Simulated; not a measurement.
# How the atoms sit in SrCuO₂

SrCuO₂, orthorhombic, space group Cmcm (No. 63), a = 3.577 Å, b = 16.043 Å and c = 3.908 Å. The picture shows the structure after relaxing cell and atoms with PBEsol.

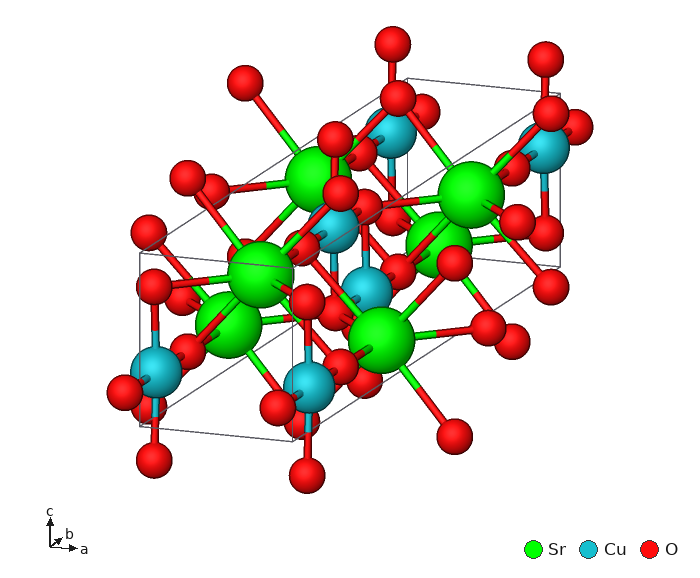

The frame is the conventional cell. Atoms beyond the cell are drawn where they complete the neighbours of those inside.

Each Sr has seven O neighbours, three at 2.45–2.54 Å and four at 2.66 Å. Each Cu has four O neighbours, 1.88–1.96 Å away, in a flat square. Taken together, the bonds run through the whole crystal in three dimensions.

With 4 formula units in a cell of 224.2 Å³ the density is 5.43 g/cm³.

Cost of the run (cell relaxation, PBEsol, SrCuO2, 8 atoms, k-mesh 12×12×12, cutoff 420 eV): 16 s of wall time on 1 × NVIDIA GB200 (shared by up to 2 runs) with 16 threads of Arm Neoverse V2, shared host.
